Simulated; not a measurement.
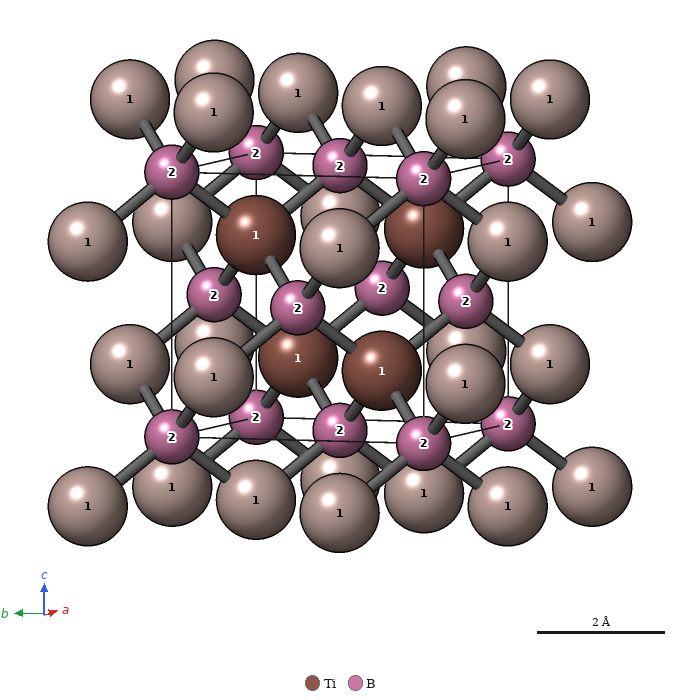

*The input geometry (ball-and-stick view of the cell 4 times as large as that of the calculation, set on its symmetry axes, seen at an oblique angle; neighbours outside the cell are drawn fainter; atoms are numbered from 1 in the order of the input). An atom can appear more than once, as a periodic image.*

Near neighbours in the periodic cell (some may lie outside the picture): Ti has 4 B at 1.82 Å; B has 4 Ti at 1.82 Å.

# Single-point calculation of TiB

- system: TiB (F-43m, 2 atoms in the cell)
- method: DFT, PBE, plane waves, PAW, no spin polarisation

The structure derives from an entry of the Crystallography Open Database. Figures and captions count atoms from 1; the log counts them from 0 in places.

### Output
```
Engine: dft, aarch64-unknown-linux-gnu
Pseudopotentials: kind: paw
Pseudopotential: Ti, paw, valence charge 12, recommended cutoff 420 eV (normal), Ti.paw
Pseudopotential: B, paw, valence charge 3, recommended cutoff 420 eV (normal), B.paw
Functional definition: PBE
  parameter kappa = 0.804
  parameter beta = 0.06672455060314922
  exchange = pbe_x(kappa = kappa, mu = beta*pi^2/3)
  correlation = pbe_c(beta = beta)
Crystal: 2 atoms, lattice volume = 18.549 Å³
Basis set: ecut = 420 eV, 339 PW (Γ), exchange–correlation on 40×40×40 points (8 copies of the dense FFT grid, shifted against one another)
Bands: 12, of which v1, the nominal top of the filled ones, is band 8 counted from 1 (7 counted from 0)
Symmetry: 24 space group operations
Space group: F-43m (ITA 216), of the structure as read, at distance tolerance 2.6e-5 Å
k-points: 20 of 343 (time reversal used)
Non-local potential: Ti, projectors of the file, l = 0: 3, l = 1: 2, l = 2: 3, l = 3: 1
Non-local potential: B, projectors of the file, l = 0: 2, l = 1: 2, l = 2: 1
PAW form: soft (Blöchl's): semilocal exchange-correlation on the pseudo side does not see the compensation charge
PAW one-centre angular grid: Ti, 590 points (default); XC on 64 Gauss nodes
PAW one-centre angular grid: B, 110 points (default); XC on 64 Gauss nodes
Initial density: superposition of atomic densities (neutral atoms: chi_scale 0, normalization atom), corrected by the library's trained network
Initial wavefunctions: pseudopotential atomic-orbital guess
Functional: x = pbe(κ = 0.804, μ = 0.2195149727645171), c = pbe(β = 0.06672455060314922)
SCF iter   1: F=—  HF=-2651.067392 eV  |F-HF|=—  |Δ(HF+E_count)|=         —  Δρ=9.23e-3  dr2=1.60e-2  ethr=1.77e-3  ⟨swp⟩=4.7  Hψ=1183  notcnv=0
preconditioner: auto → none  [insulator: Δε(μ)=0.373 eV  Ē_g=7.993 eV  σ=0.025 eV  W_gap=0.82  n_scr=8 (ndim 8)  ℏωp=22.8 eV  f_vac=0.000  D(μ)=1.64/eV (n_scr^D=14)  ε∞_Penn≈9.1]
SCF iter   2: F=—  HF=-2651.064425 eV  |F-HF|=—  |Δ(HF+E_count)|=   2.97e-3  Δρ=3.39e-3  dr2=1.90e-3  ethr=1.07e-4  ⟨swp⟩=2.0  Hψ=478  notcnv=0  defer=5
SCF iter   3: F=—  HF=-2651.064307 eV  |F-HF|=—  |Δ(HF+E_count)|=   1.19e-4  Δρ=4.37e-4  dr2=1.96e-5  ethr=1.27e-5  ⟨swp⟩=2.0  Hψ=380  notcnv=0  defer=5
SCF iter   4: F=—  HF=-2651.064333 eV  |F-HF|=—  |Δ(HF+E_count)|=   2.67e-5  Δρ=6.59e-5  dr2=5.01e-7  ethr=1.31e-7  ⟨swp⟩=2.2  Hψ=328  notcnv=0  defer=5
iter 5 did not close the SCF: its close was put off for the readings that it lacked (scf_convergence_deferred on its scf_iter line)
SCF iter   5: F=-2651.064333 eV  HF=-2651.064333 eV  |F-HF|=4.56e-9  |Δ(HF+E_count)|=   7.64e-8  Δρ=8.67e-6  dr2=5.03e-9  ethr=3.34e-9  ⟨swp⟩=2.8  Hψ=371  notcnv=0  defer=5
SCF iter   6: F=-2651.064333 eV  HF=-2651.064333 eV  |F-HF|=9.09e-12  |Δ(HF+E_count)|=   5.49e-9  Δρ=1.00e-6  dr2=8.97e-11  ethr=3.35e-11  ⟨swp⟩=1.9  Hψ=712  notcnv=0
SCF 1 converged in 6 iterations: F = -2651.064333 eV  dr2 = 8.97e-11
  greatest PAW one-centre occupation: 0.999 electrons in one spin orbital (limit 2), on the Ti atom at site 0 (counted from 0), in its partial waves of l = 0
SCF converged after 6 iterations
Free energy (F): -2651.064333 eV
Harris-Foulkes:  -2651.064333 eV  (|F-HF|=9.09e-12)
Internal energy: -2651.061014 eV  (E = F + TS)
E sigma→0 (E₀):  -2651.062674 eV
Entropy (-TS):   -0.003320 eV (-1.660 meV/atom)
Fermi energy:    15.390190 eV
--- Per-component energies (eV) ---
  E_band       = -87.782938
  E_kinetic    = 342.896855
  E_local      = -798.323059  (includes V_loc(G=0)·N_el)
  E_nonlocal   = 26.718316
  E_hartree    = 344.265337
  E_xc         = -135.289890
  E_vxc        = -167.643094  (∫ρ·V_xc dr)
  E_paw        = -1130.455195  (= ΣΔE_a)
  E_vpaw       = -179.962552  (= ΣTr[D̂ρ^β])
  E_aug_tail   = 0.000109  (compensation charges beyond the density's cutoff)
  E_ewald      = -1300.873488
  E_smearing   = -0.003320  (= −TS)
  E_closure    = -0.000000  (closes the sum)
  Σ components = -2651.064333   (vs F -2651.064333, Δ=0.00e0)
--- Forces (eV/Å), atoms counted from 1 ---
  atom   1  Ti     0.00000000    -0.00000000    -0.00000000
  atom   2  B     -0.00000000     0.00000000     0.00000000
  max |Σ_I F_I| component: 4.44e-16 eV/Å
--- Stress (GPa, compression-positive) ---
      120.395204       0.000000      -0.000000
        0.000000     120.395204       0.000000
       -0.000000       0.000000     120.395204
  P = ⅓ Tr σ = 120.3952 GPa (1203.952 kbar)
```

This output came from the following input.

### Input
```yaml
crystal:
  lattice:
    - [0.0, 2.1010010345, 2.1010010345]
    - [2.1010010345, 0.0, 2.1010010345]
    - [2.1010010345, 2.1010010345, 0.0]
  atoms:
    - { symbol: Ti, position: [0.75, 0.75, 0.75] }
    - { symbol: B, position: [0.0, 0.0, 0.0] }
basis:
  ecutwfc: 420
  ecutrho_ratio: 4
kpoints:
  mp_grid: { grid: [7, 7, 7] }
hamiltonian:
  xc: pbe
scf:
  occupations: { method: fermi_dirac, width: 0.025 }
output:
  forces: true
  stress: true
accuracy: medium
```

Command:
```bash
dft run input.yaml --threads 4 --pin off --max-ram 8192MiB --backend cpu --events-out ev --progress --plain --runs-dir out
```

### Key numbers

| quantity | value |
| --- | --- |
| outcome | converged |
| space group (tolerance 0.01 Å) | F-43m (216) |
| electrons treated | 15 |
| free energy | −2651.0643 eV |
| Fermi energy | 15.390 eV |
| pressure | 120.40 GPa |
| largest force (length of the vector) | under 0.001 eV/Å |
| hardware | 4 threads of Arm Neoverse V1, 24 GiB of memory available, shared host |
| peak memory | 0.26 GiB |

Settings chosen away from the usual ones: kpoints.mp_grid.grid = [7, 7, 7], accuracy = "medium", scf.occupations.method = "fermi_dirac", scf.occupations.width = 0.025. These settings are looser than, or depart from, a standard set-up, so the numbers are not reference values for this system.

The run behind this (2 atoms in its input) took 0.31 s on 4 threads of Arm Neoverse V1. The machine was shared, so the time is rough. The program was a development build.
